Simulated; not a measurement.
# Magnetic state of Mn3Si from several starts

Wanted: the moments of Mn3Si and the energy of each order that was tried.

Program: an electronic-structure code. Level of theory: PBE; plane-wave spin-polarised DFT, collinear, PAW, self-consistent single point; PAW set soft_1. Results are calculated unless marked as measured.

## 1. The starting structure

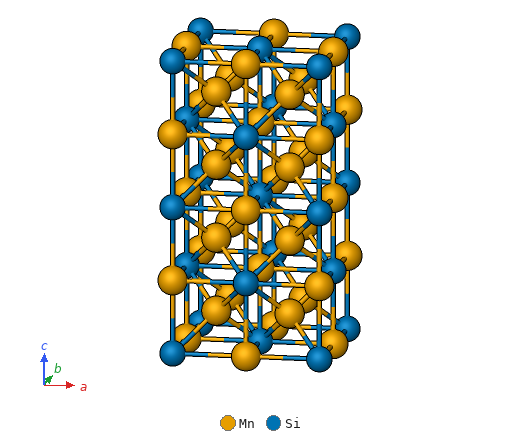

The cell as given, slightly off an axis (manganese orange, silicon blue). 1×1×2 cells are drawn. This picture shows the conventional cell, with its axes. Some periodic images of atoms are drawn too.

## 2. Order 1, typed as ferro +++

The first start has every moment pointing the same way.

File input.yaml:

```yaml
crystal:
  lattice:
    - [0.0, 2.861, 2.861]
    - [2.861, 0.0, 2.861]
    - [2.861, 2.861, 0.0]
  atoms:
    - { symbol: Mn, position: [0.5, 0.5, 0.5], spin: 3.5 }
    - { symbol: Mn, position: [0.25, 0.25, 0.25], spin: 3.5 }
    - { symbol: Mn, position: [0.75, 0.75, 0.75], spin: 3.5 }
    - { symbol: Si, position: [0.0, 0.0, 0.0] }
magnetization:
  spin_polarized: true
kpoints:
  mp_grid: { grid: [10, 10, 10] }
hamiltonian:
  xc: pbe
  pseudopotentials: { kind: paw, paw: { folder: soft_1 } }
scf:
  occupations: { method: fermi_dirac, width: 0.05 }
  lower_state_search: "off"
checkpoint:
  write: ground.run
  compress: false
  write_wavefunctions: false
  write_every: 100000
```

Launch:

```
> dft run input.yaml --threads 4 --pin off --max-ram 8192MiB --backend cpu --events-out ev --progress --plain --runs-dir out
```

Numbers of over 12 decimals in the logs are rounded to 6 here.

What it wrote:

```text
Engine: dft, x86_64-unknown-linux-gnu
Pseudopotentials: kind: paw
Pseudopotential: Mn, paw, valence charge 15, recommended cutoff 420 eV (normal), soft_1/Mn.paw
Pseudopotential: Si, paw, valence charge 4, recommended cutoff 420 eV (normal), soft_1/Si.paw
Functional definition: PBE
  parameter kappa = 0.804
  parameter beta = 0.066725
  exchange = pbe_x(kappa = kappa, mu = beta*pi^2/3)
  correlation = pbe_c(beta = beta)
Crystal: 4 atoms, lattice volume = 46.836 Å³
Basis set: ecut = 420 eV, 941 PW (Γ)
Bands: 36, of which v1, the nominal top of the filled ones, is band 25 counted from 1 (24 counted from 0)
Symmetry: 48 space group operations
Space group: Fm-3m (ITA 225), of the structure as read, at distance tolerance 3.6e-5 Å
Magnetic group: BNS 225.116 (UNI 1618), of the structure as read, at distance tolerance 3.6e-5 Å
k-points: 47 of 1000
Non-local potential: Mn, projectors of the file, l = 0: 3, l = 1: 2, l = 2: 3, l = 3: 1
Non-local potential: Si, projectors of the file, l = 0: 2, l = 1: 2, l = 2: 1
PAW form: soft (Blöchl's): semilocal exchange-correlation on the pseudo side does not see the compensation charge
PAW one-centre angular grid: Mn, 590 points (default); XC on 64 Gauss nodes
PAW one-centre angular grid: Si, 110 points (default); XC on 64 Gauss nodes
Initial density: superposition of atomic densities (chi_scale 0.1, normalization cell)
Starting moments: Σ|m| = 10.5 μB on 3 of 4 sites
Initial wavefunctions: pseudopotential atomic-orbital guess
Functional: x = pbe(κ = 0.804, μ = 0.219515), c = pbe(β = 0.066725)
SCF iter   1: F=—  HF=-12331.895678 eV  |F-HF|=—  |Δ(HF+E_count)|=         —  Δρ=7.56e-2 (↑7.06e-2 ↓7.56e-2)  dr2=2.02e0  dr2_m=1.93e0  M=7.498 μB ∫|m|=7.791 μB  β_m=0.30  ethr=3.10e-3  ⟨swp⟩=5.7  Hψ=12586  notcnv=0  defer=3
Mixer restart at iter 1: flushing history
preconditioner: auto → Kerker (q_TF=auto, 2.749 Å⁻¹)  [metal: Δε(μ)=0.015 eV  Ē_g=7.537 eV  σ=0.050 eV  W_gap=0.08  n_scr=14 (ndim 8)  ℏωp=27.1 eV  f_vac=0.000  D(μ)=3.60/eV (n_scr^D=50)]
spin=Collinear: Kerker preconditioning applied to the charge; magnetization (m = ρ↑ − ρ↓) channel mixes plain (no charge-response kernel on spin).
spin-set hold released at iteration 1 (the charge has settled, or the pull on large starting moments outlasts its swing): the magnetisation degrees of freedom join the quasi-Newton model from the next iteration; the mixer history was flushed
SCF iter   2: F=—  HF=-12332.233016 eV  |F-HF|=—  |Δ(HF+E_count)|=   3.37e-1  Δρ=7.38e-2 (↑7.38e-2 ↓6.67e-2)  dr2=2.12e0  dr2_m=1.63e0  M=6.998 μB ∫|m|=7.345 μB  β_m=0.45  ethr=3.10e-3  ⟨swp⟩=2.0  Hψ=4944  notcnv=0  defer=216
SCF iter   3: F=—  HF=-12332.677996 eV  |F-HF|=—  |Δ(HF+E_count)|=   4.45e-1  Δρ=6.44e-2 (↑5.98e-2 ↓6.44e-2)  dr2=4.88e0  dr2_m=6.47e-1  M=6.993 μB ∫|m|=7.268 μB  β_m=0.15  ethr=3.10e-3  ⟨swp⟩=2.3  Hψ=5054  notcnv=0  defer=216
SCF iter   4: F=—  HF=-12332.574133 eV  |F-HF|=—  |Δ(HF+E_count)|=   1.04e-1  Δρ=3.97e-2 (↑3.97e-2 ↓3.86e-2)  dr2=1.08e-1  dr2_m=6.38e-1  M=6.236 μB ∫|m|=6.588 μB  β_m=0.22  ethr=3.10e-3  ⟨swp⟩=2.0  Hψ=4893  notcnv=0  defer=225
SCF iter   5: F=—  HF=-12332.840242 eV  |F-HF|=—  |Δ(HF+E_count)|=   2.66e-1  Δρ=4.02e-2 (↑4.02e-2 ↓4.00e-2)  dr2=3.49e-1  dr2_m=6.13e-1  M=4.840 μB ∫|m|=5.287 μB  β_m=0.36  ethr=2.20e-4  ⟨swp⟩=2.5  Hψ=5648  notcnv=0  defer=225
SCF iter   6: F=—  HF=-12332.871502 eV  |F-HF|=—  |Δ(HF+E_count)|=   3.13e-2  Δρ=4.57e-2 (↑4.57e-2 ↓4.45e-2)  dr2=8.60e-1  dr2_m=6.88e-1  M=4.658 μB ∫|m|=5.125 μB  β_m=0.41  ethr=2.20e-4  ⟨swp⟩=2.0  Hψ=4000  notcnv=0  defer=226
SCF iter   7: F=—  HF=-12332.922851 eV  |F-HF|=—  |Δ(HF+E_count)|=   5.13e-2  Δρ=4.82e-2 (↑4.82e-2 ↓4.82e-2)  dr2=1.06e0  dr2_m=7.70e-1  M=4.364 μB ∫|m|=4.849 μB  β_m=0.12  ethr=2.20e-4  ⟨swp⟩=1.5  Hψ=3877  notcnv=0  defer=226
SCF iter   8: F=—  HF=-12332.815550 eV  |F-HF|=—  |Δ(HF+E_count)|=   1.07e-1  Δρ=4.37e-2 (↑4.37e-2 ↓4.21e-2)  dr2=6.57e-1  dr2_m=6.43e-1  M=4.920 μB ∫|m|=5.398 μB  β_m=0.65  ethr=2.20e-4  ⟨swp⟩=2.0  Hψ=4288  notcnv=0  defer=226
SCF iter   9: F=—  HF=-12332.803037 eV  |F-HF|=—  |Δ(HF+E_count)|=   1.25e-2  Δρ=4.25e-2 (↑4.25e-2 ↓3.99e-2)  dr2=5.27e-1  dr2_m=6.11e-1  M=5.099 μB ∫|m|=5.501 μB  β_m=0.83  ethr=2.20e-4  ⟨swp⟩=2.2  Hψ=4950  notcnv=0  defer=226
[...]
SCF iter  39: F=—  HF=-12333.420780 eV  |F-HF|=—  |Δ(HF+E_count)|=   1.27e-2  Δρ=5.53e-3 (↑5.53e-3 ↓5.29e-3)  dr2=5.69e-5  dr2_m=1.26e-2  M=2.446 μB ∫|m|=2.533 μB  β_m=0.12  ethr=1.03e-6  ⟨swp⟩=2.6  Hψ=6788  notcnv=0  defer=233
SCF iter  40: F=—  HF=-12333.424469 eV  |F-HF|=—  |Δ(HF+E_count)|=   3.69e-3  Δρ=5.80e-3 (↑5.80e-3 ↓5.61e-3)  dr2=5.08e-5  dr2_m=1.39e-2  M=2.371 μB ∫|m|=2.465 μB  β_m=0.10  ethr=1.16e-7  ⟨swp⟩=2.5  Hψ=5628  notcnv=0  defer=233
SCF iter  41: F=—  HF=-12333.430276 eV  |F-HF|=—  |Δ(HF+E_count)|=   5.81e-3  Δρ=6.34e-3 (↑6.34e-3 ↓6.04e-3)  dr2=1.57e-4  dr2_m=1.64e-2  M=2.261 μB ∫|m|=2.372 μB  β_m=0.03  ethr=1.04e-7  ⟨swp⟩=3.0  Hψ=6062  notcnv=0  defer=233
SCF iter  42: F=—  HF=-12333.440927 eV  |F-HF|=—  |Δ(HF+E_count)|=   1.07e-2  Δρ=7.91e-3 (↑7.91e-3 ↓7.37e-3)  dr2=4.41e-4  dr2_m=2.50e-2  M=2.071 μB ∫|m|=2.314 μB  ethr=1.04e-7  ⟨swp⟩=1.0  Hψ=10700  notcnv=0
Mixer restart at iter 42: flushing history
iteration 42: the SCF's residuals had fallen too slowly under its mixing. It goes on by minimising its free energy, and can end on another state than longer mixing would; under `scf.algorithm: density_mixing` no SCF does so, but by `scf.convergence.dm_fallback`
SCF iter  43: F=—  HF=-12333.567421 eV  |F-HF|=—  |Δ(HF+E_count)|=   1.26e-1  Δρ=3.56e-3 (↑2.93e-3 ↓3.56e-3)  dr2=8.36e-3  dr2_m=2.49e-3  M=1.010 μB ∫|m|=4.469 μB  ethr=1.04e-7  ⟨swp⟩=4.9  Hψ=25200  notcnv=0
SCF iter  44: F=—  HF=-12333.568107 eV  |F-HF|=—  |Δ(HF+E_count)|=   6.86e-4  Δρ=7.15e-4 (↑7.15e-4 ↓2.63e-4)  dr2=3.95e-4  dr2_m=2.84e-5  M=1.006 μB ∫|m|=4.561 μB  ethr=1.04e-7  ⟨swp⟩=4.0  Hψ=14351  notcnv=0
SCF iter  45: F=—  HF=-12333.568075 eV  |F-HF|=—  |Δ(HF+E_count)|=   3.20e-5  Δρ=8.57e-5 (↑7.84e-5 ↓8.57e-5)  dr2=1.05e-5  dr2_m=1.40e-6  M=1.006 μB ∫|m|=4.563 μB  ethr=1.04e-7  ⟨swp⟩=3.0  Hψ=11115  notcnv=0
SCF iter  46: F=-12333.568073 eV  HF=-12333.568073 eV  |F-HF|=3.17e-8  |Δ(HF+E_count)|=   1.87e-6  Δρ=7.16e-6 (↑7.16e-6 ↓2.19e-6)  dr2=2.63e-8  dr2_m=4.37e-9  M=1.006 μB ∫|m|=4.565 μB  ethr=2.04e-10  ⟨swp⟩=3.8  Hψ=9674  notcnv=0
SCF iter  47: F=-12333.568073 eV  HF=-12333.568073 eV  |F-HF|=3.20e-8  |Δ(HF+E_count)|=  9.46e-11  Δρ=7.21e-6 (↑7.21e-6 ↓2.20e-6)  dr2=2.66e-8  dr2_m=4.44e-9  M=1.006 μB ∫|m|=4.565 μB  ethr=5.37e-11  ⟨swp⟩=1.0  Hψ=9798  notcnv=0
WARN: the starting moments were not kept: 2 of 3 ended reversed and 1 kept their direction, counting a site from 0.1 of the cell's largest site moment. The largest reversed, site 1 (counted from 0, in the order of the report's site_moments_mub), started with +3.5 μB and closes at -8.3e-1 μB in its sphere. The net magnetisation is 1.0e0 μB in size, at most 0.1 of the 10.5 μB that the starting moments add up to as vect [...]
SCF 1 converged in 47 iterations: F = -12333.568073 eV  dr2 = 2.66e-8
  greatest PAW one-centre occupation: 1.000 electrons in one spin orbital (limit 2), on the Mn atom at site 0 (counted from 0), in its partial waves of l = 0
SCF converged after 47 iterations
Magnetization: 1.0057 μB (25.0029 up, 23.9971 down)
Absolute magnetization: 4.5649 μB (∫|ρ↑−ρ↓|, with the PAW one-centre terms)
Spin contamination: 1.4333 ħ² per cell (⟨S²⟩ above its minimum at these occupations)
Per-site moments (μB) at R_I (Å): [(2.589014, 1.022051), (-0.833939, 1.022051), (-0.833939, 1.022051), (0.041189, 1.022051)]
Free energy (F): -12333.568073 eV
Harris-Foulkes:  -12333.568073 eV  (|F-HF|=3.20e-8)
Internal energy: -12333.547865 eV  (E = F + TS)
E sigma→0 (E₀):  -12333.557969 eV
Entropy (-TS):   -0.020208 eV (-5.052 meV/atom)
Fermi energy:    17.144748 eV
--- Per-component energies (eV) ---
  E_band       = -567.880349
  E_kinetic    = 1005.626892
  E_local      = -6419.949060  (includes V_loc(G=0)·N_el)
  E_nonlocal   = 1389.900304
  E_hartree    = 2488.413609
  E_xc         = -388.697106
  E_vxc        = -473.023512  (∫ρ·V_xc dr)
  E_paw        = -4490.575408  (= ΣΔE_a)
  E_vpaw       = -1047.275236  (= ΣTr[D̂ρ^β])
  E_aug_tail   = 0.000336  (compensation charges beyond the density's cutoff)
  E_ewald      = -5918.267432
  E_smearing   = -0.020208  (= −TS)
  E_closure    = -0.000000  (closes the sum)
  Σ components = -12333.568073   (vs F -12333.568073, Δ=0.00e0)
--- Band table (eV; the first three rows and the last of 94) ---
  k-point 0 ↑: bands = [... 21 lower, 16.9974, 16.9974, 17.9256, 17.9256, 17.9256, 18.4066, 18.4066, 20.5332, ... 7 higher]
  k-point 1 ↑: bands = [... 21 lower, 16.9764, 16.9764, 17.7444, 17.8014, 17.8014, 18.3916, 18.3916, 20.6134, ... 7 higher]
  k-point 2 ↑: bands = [... 21 lower, 16.9160, 16.9160, 17.4209, 17.5206, 17.5206, 18.2890, 18.2890, 20.2583, ... 7 higher]
  k-point 46 ↓: bands = [... 21 lower, 15.7128, 16.1408, 16.4019, 18.0588, 18.2024, 18.2257, 18.2951, 18.4823, ... 7 higher]
```

Elapsed: 19 s, on 4 threads of Intel Xeon Platinum 8488C (Sapphire Rapids), shared host; peak memory 0.68 GiB.

The column dr2 measures how far the density is from self-consistency, as an energy; F and HF (Harris–Foulkes) agree once it is small.

Site moment by atom:

| atom | site moment (μB) |
| --- | --- |
| Mn1 | 2.59 |
| Mn2 | -0.83 |
| Mn3 | -0.83 |
| Si4 | 0.04 |

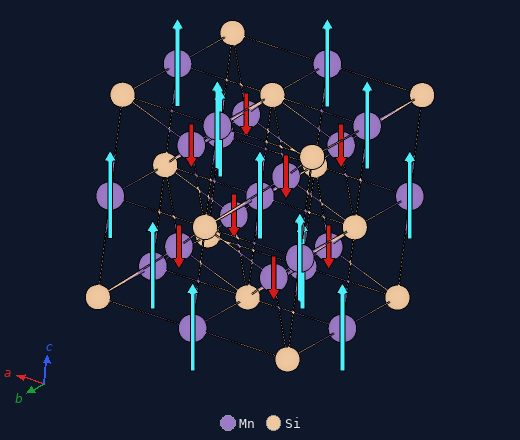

Site moment as arrows, the longest 2.59 μB. Up and down stand for the sign. Arrows give size and sign along the axis of quantisation, drawn up and down the page. Each arrow also spans its atom, so small moments look longer than they are. The two directions have two colours. Some periodic images of atoms are drawn too.

The run ends ferrimagnetic, with moments up to 2.59 μB; some typed moments turned over.

## 3. Run 2 (antiferro q=(0,1/2,1/2) +−+−+−)

Wavevectors q are in fractions of the reciprocal vectors of the first cell as typed.

Now an order with opposed moments, at the same cutoff and smearing.

This order needs a doubled cell of 8 atoms.

input.yaml, the sections that differ from step 2:

```yaml
crystal:
  lattice:
    - [0.0, 2.861, 2.861]
    - [5.722, 0.0, 5.722]
    - [5.722, 2.861, 2.861]
  atoms:
    - { symbol: Mn, position: [0.5, 0.0, 0.5], spin: 3.5 }
    - { symbol: Mn, position: [0.5, 0.5, 0.5], spin: -3.5 }
    - { symbol: Mn, position: [0.25, 0.0, 0.25], spin: 3.5 }
    - { symbol: Mn, position: [0.25, 0.5, 0.25], spin: -3.5 }
    - { symbol: Mn, position: [0.75, 0.0, 0.75], spin: 3.5 }
    - { symbol: Mn, position: [0.75, 0.5, 0.75], spin: -3.5 }
    - { symbol: Si, position: [0.0, 0.0, 0.0] }
    - { symbol: Si, position: [0.0, 0.5, 0.0] }
kpoints:
  mp_grid: { grid: [10, 5, 10] }
# magnetization, hamiltonian, scf, checkpoint: as in step 2
```

What it wrote:

```text
basis.fft_grid_basis auto: the FFT boxes are laid along the combinations [[1, 0, 0], [0, 1, -1], [-1, 0, 1]] of the cell's own vectors, 4.046, 4.046 and 5.722 Å long. The dense box has 30×30×40 points. Along the cell's own vectors, as sized, it would have 30×60×48, 2.40 times as many. basis.fft_grid_basis: typed keeps the cell's own vectors: state it where this run's energies or levels are differenced outside the engine with another run's, or held beside a run that keeps those vectors.
[...]
Crystal: 8 atoms, lattice volume = 93.673 Å³
Basis set: ecut = 420 eV, 1875 PW (Γ), FFT grids on a1, a2−a3, −a1+a3
Bands: 72, of which v1, the nominal top of the filled ones, is band 49 counted from 1 (48 counted from 0)
Symmetry: 8 space group operations
[...]
k-points: 108 of 500
[...]
Starting moments: Σ|m| = 21 μB on 6 of 8 sites
Starting magnetic order: antiferromagnet; a translation exchanges its spin sublattices: spin-degenerate at every k-point
[...]
iter 1 solved again at ethr=1.10e-3 eV; its pass at ethr=3.10e-3 eV (dr2=1.07e0 eV) is discarded
[...]
SCF iter  22: F=-24666.987498 eV  HF=-24666.987498 eV  |F-HF|=7.84e-9  |Δ(HF+E_count)|=   3.68e-9  Δρ=1.46e-6 (↑1.46e-6 ↓1.46e-6)  dr2=7.84e-9  dr2_m=3.09e-11  M=0.000 μB ∫|m|=5.265 μB  ethr=5.96e-11  ⟨swp⟩=1.0  Hψ=14889  notcnv=0
SCF 1 converged in 22 iterations: F = -24666.987498 eV  dr2 = 7.84e-9
[...]
SCF converged after 22 iterations
an eigenvalue changed by more than its tolerance at an iteration that met the thresholds in force, so the SCF went on 1 time: the last check found none over its tolerance
Magnetization: 0.0000 μB (49.0000 up, 49.0000 down)
Absolute magnetization: 5.4761 μB (∫|ρ↑−ρ↓|, with the PAW one-centre terms)
[...]
Per-site moments (μB) at R_I (Å): [(2.218024, 1.022051), (-2.218024, 1.022051), (-7.770992177656042e-6, 1.022051), (7.77099217749532e-6, 1.022051), (-7.770992179103911e-6, 1.022051), (7.770992179032284e-6, 1.022051), (-0.00130138, 1.022051), (0.00130138, 1.022051)]
Free energy (F): -24666.987498 eV
[...]
Internal energy: -24666.917319 eV  (E = F + TS)
E sigma→0 (E₀):  -24666.952409 eV
Entropy (-TS):   -0.070179 eV (-8.772 meV/atom)
Fermi energy:    16.925129 eV
[...]
```

Elapsed: 30 s, on 4 threads; peak memory 1.1 GiB; 1.9 min of CPU time.

Site moment by atom:

| atom | site moment (μB) |
| --- | --- |
| Mn1 | 2.22 |
| Mn2 | -2.22 |
| Mn3 | 0.00 |
| Mn4 | 0.00 |
| Mn5 | 0.00 |
| Mn6 | 0.00 |
| Si7 | 0.00 |
| Si8 | 0.00 |

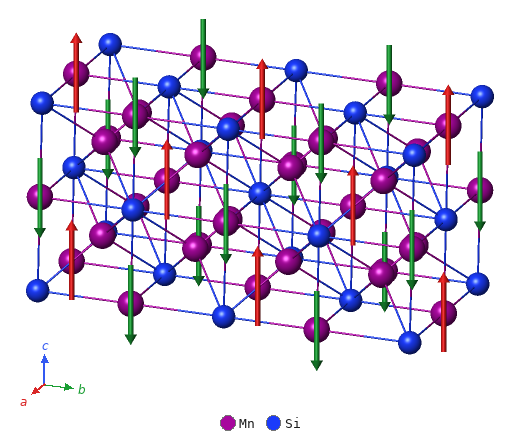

Site moment as arrows, the longest 2.22 μB. Up and down stand for the sign. Arrows give size and sign along the axis of quantisation, drawn up and down the page. The two directions have two colours. 1×2×1 conventional cells are drawn. Some periodic images of atoms are drawn too.

The run ends antiferromagnetic, with moments up to 2.22 μB; some typed moments fell under 0.15 μB, 18.6 meV an atom above the first run in free energy.

## 4. Order 3, typed as antiferro q=(0,1/2,1/2) +−+−−+

A self-consistent run from these starting moments shows which magnetic state they lead to.

The cell is doubled to 8 atoms to hold this order.

input.yaml: that of step 3 with these lines changed.

```diff
@@ -10,4 +10,4 @@
     - { symbol: Mn, position: [0.25, 0.5, 0.25], spin: -3.5 }
-    - { symbol: Mn, position: [0.75, 0.0, 0.75], spin: 3.5 }
-    - { symbol: Mn, position: [0.75, 0.5, 0.75], spin: -3.5 }
+    - { symbol: Mn, position: [0.75, 0.0, 0.75], spin: -3.5 }
+    - { symbol: Mn, position: [0.75, 0.5, 0.75], spin: 3.5 }
     - { symbol: Si, position: [0.0, 0.0, 0.0] }
```

What it wrote:

```text
[...]
Crystal: 8 atoms, lattice volume = 93.673 Å³
Basis set: ecut = 420 eV, 1875 PW (Γ), FFT grids on a1, a2−a3, −a1+a3
Bands: 72, of which v1, the nominal top of the filled ones, is band 49 counted from 1 (48 counted from 0)
Symmetry: 8 space group operations
[...]
k-points: 63 of 500 (time reversal used)
[...]
Per-site moments (μB) at R_I (Å): [(2.218052, 1.022051), (-2.218052, 1.022051), (0.000114132, 1.022051), (-0.000114132, 1.022051), (-0.000114132, 1.022051), (0.000114132, 1.022051), (-0.00130039, 1.022051), (0.00130039, 1.022051)]
Free energy (F): -24666.987498 eV
[...]
Internal energy: -24666.917319 eV  (E = F + TS)
E sigma→0 (E₀):  -24666.952409 eV
Entropy (-TS):   -0.070179 eV (-8.772 meV/atom)
Fermi energy:    16.925127 eV
[...]
[key lines of the parts left out:]
SCF converged after 22 iterations
Magnetization: 0.0000 μB (49.0000 up, 49.0000 down)
```

Elapsed: 25 s, on 4 threads; peak memory 0.79 GiB; 96 s of CPU time.

Site moment by atom:

| atom | site moment (μB) |
| --- | --- |
| Mn1 | 2.22 |
| Mn2 | -2.22 |
| Mn3 | 0.00 |
| Mn4 | 0.00 |
| Mn5 | 0.00 |
| Mn6 | 0.00 |
| Si7 | 0.00 |
| Si8 | 0.00 |

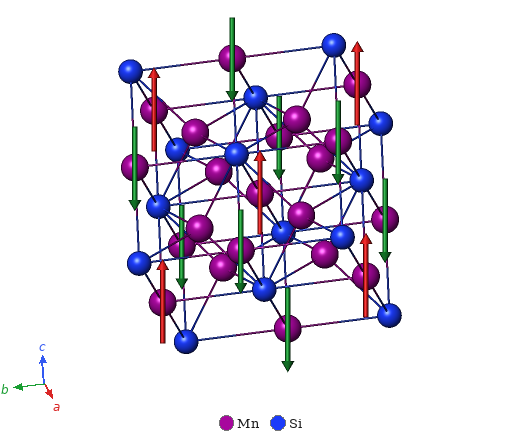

Site moment as arrows, the longest 2.22 μB. Up and down stand for the sign. Arrows give size and sign along the axis of quantisation, drawn up and down the page. The two directions have two colours. Some periodic images of atoms are drawn too.

The run ends antiferromagnetic, with moments up to 2.22 μB; some typed moments fell under 0.15 μB, 18.6 meV an atom above the first run in free energy.

[end of part 1 of 2]

[Logs and program files are shortened in this print: banners, set-up blocks, solver, clock and traceback lines can be left out without a mark of their own.]

[Logs are printed without paths, hosts, clocks, repeated set-up lines and the standing remarks that a program may print on its own settings, such as how far it seeks lower states.]

[Hosts, paths, dates, database ids (printed as entryN), source tags and the programs' standing remarks are cut or masked in the printed files.]

[Where a cell is said to come from a database of computed structures, the database is the Materials Project.]
